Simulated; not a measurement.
# Single-point calculation of TaN

The run: single-point calculation of TaN (Fm-3m, 2 atoms in the cell). Method and program: DFT, PBE, plane waves, PAW, no spin polarisation.

The structure derives from a Materials Project entry.

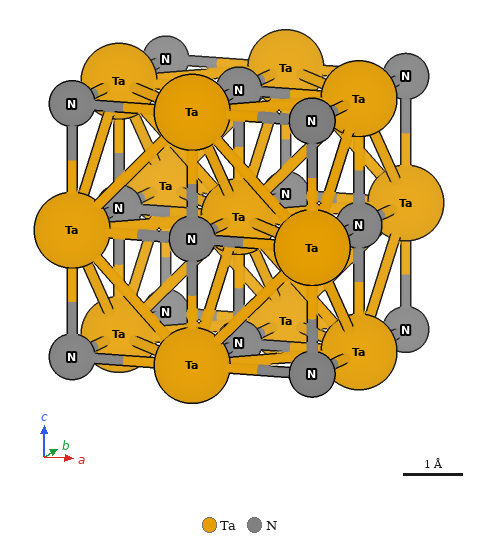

**Figure 1.** The structure (ball-and-stick view of the cell 4 times as large as that of the calculation, set on its symmetry axes, seen slightly off an axis). Near neighbours in the crystal (not all of them lie inside the picture): Ta has 6 N at 2.20 Å and 12 Ta at 3.11 Å; N has 6 Ta at 2.20 Å.

The input
```yaml
crystal:
  lattice:
    - [0.0, 2.2016381229, 2.2016381229]
    - [2.2016381229, 0.0, 2.2016381229]
    - [2.2016381229, 2.2016381229, 0.0]
  atoms:
    - { symbol: Ta, position: [0.5, 0.5, 0.5] }
    - { symbol: "N", position: [0.0, 0.0, 0.0] }
basis:
  ecutwfc: 240.0
kpoints:
  mp_grid: { grid: [16, 16, 16] }
  band_path:
    path:
      - [[0.0, 0.0, 0.0], [0.5, 0.0, 0.5], [0.625, 0.25, 0.625]]
      - [[0.375, 0.375, 0.75], [0.0, 0.0, 0.0], [0.5, 0.5, 0.5], [0.5, 0.25, 0.75], [0.5, 0.0, 0.5]]
    npoints: 14
hamiltonian:
  xc: pbe
scf:
  occupations: { method: fermi_dirac, width: 0.15 }
  n_extra_bands: 6
output:
  forces: true
  stress: true
  eigenvalues: true
  populations: true
  dos: { projected: true, de: 0.02, nscf_kmesh: { grid: [24, 24, 24] } }
  bader: true
```

Machine: 1 thread of Arm Neoverse V1, 24 GiB of memory available, shared host.

Launch command:
```bash
dft run input.yaml --threads 1 --pin off --max-ram 2560MiB --backend cpu --events-out ev --progress --plain --runs-dir out
```

Log
```
Warning: basis.ecutwfc = 240 eV is below the records' recommended 420 eV, and the density's cutoff is lower with it unless basis.ecutrho_ratio is high enough to keep the records' density cutoff: compare with a run at a higher cutoff
scf.n_extra_bands = 6 over 9 filled bands (N_el = 18.0): the run solves 15 bands
Engine: dft, aarch64-unknown-linux-gnu
Pseudopotentials: kind: paw
Pseudopotential: Ta, paw, valence charge 13, recommended cutoff 420 eV (normal), Ta.paw
Pseudopotential: N, paw, valence charge 5, recommended cutoff 420 eV (normal), N.paw
Functional definition: PBE
  parameter kappa = 0.804
  parameter beta = 0.06672455060314922
  exchange = pbe_x(kappa = kappa, mu = beta*pi^2/3)
  correlation = pbe_c(beta = beta)
Crystal: 2 atoms, lattice volume = 21.344 Å³
Basis set: ecut = 240 eV, 169 PW (Γ), exchange–correlation on 32×32×32 points (8 copies of the dense FFT grid, shifted against one another)
Bands: 15, of which v1, the nominal top of the filled ones, is band 9 counted from 1 (8 counted from 0)
Symmetry: 48 space group operations
Space group: Fm-3m (ITA 225), of the structure as read, at distance tolerance 2.8e-5 Å
k-points: 145 of 4096
Non-local potential: Ta, projectors of the file, l = 0: 3, l = 1: 2, l = 2: 2, l = 3: 1
Non-local potential: N, projectors of the file, l = 0: 2, l = 1: 2, l = 2: 1
PAW form: soft (Blöchl's): semilocal exchange-correlation on the pseudo side does not see the compensation charge
PAW one-centre angular grid: Ta, 590 points (default); XC on 64 Gauss nodes
PAW one-centre angular grid: N, 110 points (default); XC on 64 Gauss nodes
Initial density: superposition of atomic densities (neutral atoms: chi_scale 0, normalization atom), corrected by the library's trained network
Initial wavefunctions: pseudopotential atomic-orbital guess
Functional: x = pbe(κ = 0.804, μ = 0.2195149727645171), c = pbe(β = 0.06672455060314922)
SCF iter   1: F=—  HF=-10316.513791 eV  |F-HF|=—  |Δ(HF+E_count)|=         —  Δρ=3.73e-2  dr2=1.43e-1  ethr=1.77e-3  ⟨swp⟩=5.0  Hψ=10390  notcnv=0
preconditioner: auto → none  [metal: Δε(μ)=0.005 eV  Ē_g=13.105 eV  σ=0.150 eV  W_gap=0.01  n_scr=8 (ndim 8)  ℏωp=25.4 eV  f_vac=0.000  D(μ)=0.85/eV (n_scr^D=8)  sad-step TF]
SCF iter   2: F=—  HF=-10316.493070 eV  |F-HF|=—  |Δ(HF+E_count)|=   2.07e-2  Δρ=2.02e-2  dr2=4.54e-2  ethr=7.92e-4  ⟨swp⟩=1.0  Hψ=3335  notcnv=0
SCF iter   3: F=—  HF=-10316.484115 eV  |F-HF|=—  |Δ(HF+E_count)|=   8.96e-3  Δρ=9.85e-4  dr2=1.66e-4  ethr=2.52e-4  ⟨swp⟩=2.0  Hψ=2758  notcnv=0
SCF iter   4: F=—  HF=-10316.484089 eV  |F-HF|=—  |Δ(HF+E_count)|=   2.61e-5  Δρ=1.13e-4  dr2=2.06e-6  ethr=9.21e-7  ⟨swp⟩=2.4  Hψ=3007  notcnv=0
SCF iter   5: F=—  HF=-10316.483955 eV  |F-HF|=—  |Δ(HF+E_count)|=   1.33e-4  Δρ=1.92e-5  dr2=2.46e-8  ethr=5.56e-10  ⟨swp⟩=4.0  Hψ=11082  notcnv=0
SCF iter   6: F=-10316.483955 eV  HF=-10316.483955 eV  |F-HF|=5.46e-12  |Δ(HF+E_count)|=   1.25e-8  Δρ=1.48e-6  dr2=2.12e-10  ethr=1.37e-10  ⟨swp⟩=1.5  Hψ=6275  notcnv=0
SCF 1 converged in 6 iterations: F = -10316.483955 eV  dr2 = 2.12e-10
  greatest PAW one-centre occupation: 0.998 electrons in one spin orbital (limit 2), on the Ta atom at site 0 (counted from 0), in its partial waves of l = 1
NSCF: frozen V_eff on 86 k-points
NSCF: frozen V_eff on 413 k-points
SCF converged after 6 iterations
Free energy (F): -10316.483955 eV
Harris-Foulkes:  -10316.483955 eV  (|F-HF|=5.46e-12)
Internal energy: -10316.422260 eV  (E = F + TS)
E sigma→0 (E₀):  -10316.453108 eV
Entropy (-TS):   -0.061695 eV (-30.848 meV/atom)
Fermi energy:    21.648628 eV
--- Per-component energies (eV) ---
  E_band       = -46.056631
  E_kinetic    = 503.709163
  E_local      = -581.236231  (includes V_loc(G=0)·N_el)
  E_nonlocal   = 55.466470
  E_hartree    = 195.640914
  E_xc         = -281.278926
  E_vxc        = -284.203781  (∫ρ·V_xc dr)
  E_paw        = -8522.721958  (= ΣΔE_a)
  E_vpaw       = -131.076713  (= ΣTr[D̂ρ^β])
  E_aug_tail   = 0.002576  (compensation charges beyond the density's cutoff)
  E_ewald      = -1686.004269
  E_smearing   = -0.061695  (= −TS)
  E_closure    = 0.000000  (closes the sum)
  Σ components = -10316.483955   (vs F -10316.483955, Δ=0.00e0)
--- Forces (eV/Å), atoms counted from 1 ---
  atom   1  Ta     0.00000000    -0.00000000     0.00000000
  atom   2  N     -0.00000000     0.00000000    -0.00000000
  max |Σ_I F_I| component: 2.70e-29 eV/Å
--- Stress (GPa, compression-positive) ---
        0.003716      -0.000000      -0.000000
        0.000000       0.003716       0.000000
        0.000000      -0.000000       0.003716
  P = ⅓ Tr σ = 0.0037 GPa (0.037 kbar)
--- Band table (eV; the first three rows and the last of 145) ---
  k-point 0: bands = ["-47.9508", "-14.1443", "-14.1443", "-14.1443", "2.6308", "17.9397", "17.9397", "17.9397", "19.5600", "19.5600", "19.5600", "21.7290", "21.7290", "22.9295", "30.8289"]
  k-point 1: bands = ["-47.9487", "-14.1773", "-14.1469", "-14.1469", "2.7229", "17.4044", "17.5911", "17.5911", "19.7213", "19.7213", "19.7953", "22.1278", "22.1278", "23.2467", "31.1206"]
  k-point 2: bands = ["-47.9428", "-14.2764", "-14.1561", "-14.1561", "2.9893", "16.3053", "16.8620", "16.8620", "20.0837", "20.0837", "20.1068", "23.0934", "23.0934", "24.0303", "31.9298"]
  k-point 144: bands = ["-47.8777", "-14.6320", "-14.6320", "-14.4398", "4.4684", "14.2803", "14.8975", "14.8975", "21.4727", "21.4727", "25.2420", "25.6315", "26.1827", "31.6373", "33.7211"]
--- Löwdin populations: 2 sites ---
  site symbol       q [e]
     0     Ta     12.1983
     1      N      5.7314
  spilling = 0.003907 (of n_electrons = 18.000000)
--- Bader charges: 2 sites ---
  site symbol  charge [e]  shift [e]
     0     Ta      1.7994     0.0004
     1      N     -1.7994     0.0004
  estimated error of the sums over rays = 8.6e-4 e
```

File bader_charges.tsv
```
# site	symbol	x_ang	y_ang	z_ang	partial_charge_e	electrons	volume_ang3	relative_density_drop	shared_charge_e	partial_wave_shift_e
# quadrature_error_electrons = 8.6e-4
0	Ta	2.2016	2.2016	2.2016	1.79935	71.20065	11.25	-	1.79935	0.00043
1	N	0.0000	0.0000	0.0000	-1.79935	8.79935	10.09	-	-1.79935	0.00043
```

Key numbers

- outcome: converged
- space group (tolerance 0.01 Å): Fm-3m (225)
- electrons treated: 18
- free energy: −10316.4840 eV
- Fermi energy: 21.649 eV
- gap on the k-point mesh: none (metallic)
- pressure: 0.00 GPa
- largest force (length of the vector): under 0.001 eV/Å
- wall time: 22 s
- peak memory: 0.28 GiB

Notes

These settings are looser than, or depart from, a standard set-up, so the numbers are not reference values for this system. Results for this metal are sensitive to the k-point mesh. The program warns: the cutoff is below the recommended one. Spin–orbit coupling is left out, which matters for Ta.
